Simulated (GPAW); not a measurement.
Consider ZrO2 (P4_2/nmc).

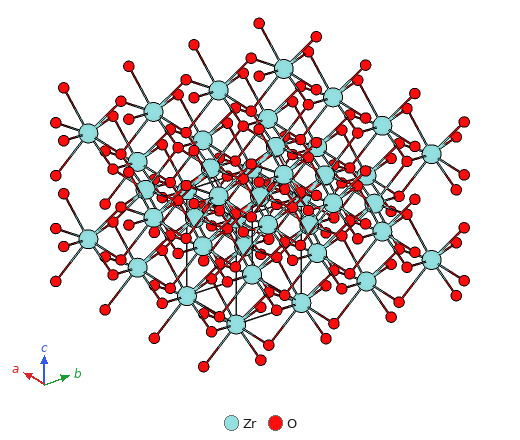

The structure (zirconium light teal, oxygen red). 3×3×1 cells are drawn. Some periodic images of atoms are drawn too.

```
Zr O
1.0
     3.59610    0.00000    0.00000
     0.00000    3.59610    0.00000
     0.00000    0.00000    5.17700
Zr O
2 4
Direct
  0.50000 0.50000 0.50000
  0.00000 0.00000 0.00000
  0.50000 0.00000 0.79700
  0.50000 0.00000 0.29700
  0.00000 0.50000 0.70300
  0.00000 0.50000 0.20300
```

Absorber: atom 1, with 4 O at 2.08 Å and 4 O at 2.37 Å (distorted cubic, site symmetry -4m2). Method: GPAW, PBE, full core hole (charged cell), 12-atom cell with 5.1 Å between holes, 5×5×5 k points, dipole transitions, Gaussian full width 1.57 eV up to 4 eV, rising linearly to 3.5 eV at 25 eV.

Question: Where do the maxima of the Zr L₃ edge fall?

Main maxima up to 30 eV above the zero (height): 0.4 eV (4.30), 2.2 eV (4.62) and 17.8 eV (0.55). At an L edge the dipole rule selects empty d (and weakly s) states on the absorber, and the strong line at the onset measures the empty part of its d band. 

The Zr L₃ spectrum (energy from the lowest empty level; intensity scaled to a mean of 1 over the first 20 eV; polarised curves are means over the symmetry-equivalent atoms):

```tsv
E (eV)	isotropic	ε ⊥ c	ε ∥ c
-2.0	0.01	0.01	0.02
-0.5	2.09	2.05	2.17
1.0	3.67	3.61	3.80
2.5	4.50	4.53	4.46
4.0	1.31	1.44	1.05
5.5	0.51	0.52	0.50
7.0	0.23	0.22	0.23
8.5	0.13	0.13	0.14
10.0	0.17	0.17	0.18
11.5	0.19	0.18	0.22
13.0	0.20	0.18	0.22
14.5	0.25	0.25	0.25
16.0	0.39	0.40	0.37
17.5	0.55	0.56	0.52
19.0	0.50	0.51	0.49
20.5	0.42	0.41	0.44
22.0	0.39	0.38	0.43
23.5	0.38	0.37	0.40
25.0	0.36	0.35	0.39
26.5	0.35	0.33	0.40
28.0	0.40	0.39	0.43
29.5	0.50	0.50	0.49
31.0	0.53	0.54	0.51
```

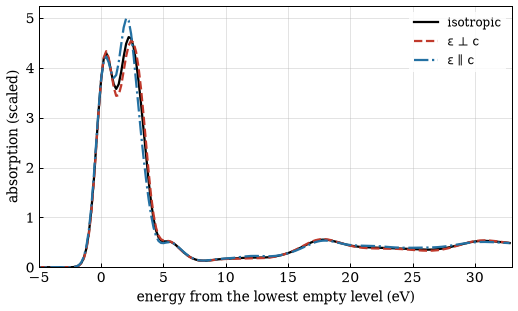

The Zr L₃ edge.

Only the L₃ part is meant: spin–orbit coupling of the core level isn't computed and the L₂ copy isn't added. The script folds with a Gaussian, whereas the core hole's own line is a Lorentzian, so the onset is too steep and the first peak too high. The holes are only 5.1 Å apart, so the shape is probably not converged with cell size; no larger cell was run here. The mesh is coarse (0.28 Å⁻¹ between points), so small maxima may be mesh ripples. The structure is a published determination, not relaxed.

Measured cost of the runs behind these results (GPAW, PBE, ZrO2, cutoff 500 eV), all on 4 MPI ranks of Arm Neoverse V2, shared host:

| run | atoms | k-mesh | spectrum's k-mesh | empty bands | core hole | wall time |
| --- | --- | --- | --- | --- | --- | --- |
| SCF | 6 | 7×7×5 | – | – | – | 12 s |
| core-level spectrum | 12 | 4×4×4 | 5×5×5 | 103 | FCH | 2 min |

[Banner, clock and machine lines of the logs are left out without a mark of their own.]

[Logs are printed without paths, hosts, clocks, repeated set-up lines and the standing remarks that a program may print on its own settings, such as how far it seeks lower states.]

[Hosts, paths, dates, database ids (printed as entryN), source tags and the programs' standing remarks are cut or masked in the printed files.]

[Lists of maxima count a maximum above −3 eV only where it reaches 4 % of the highest in the window and stands out from its surroundings by 2 % of it (1.5 % where it reaches 55 %); shoulders and weaker maxima are passed over, and of the rest the first, up to two pre-edge ones and the few strongest are named.]
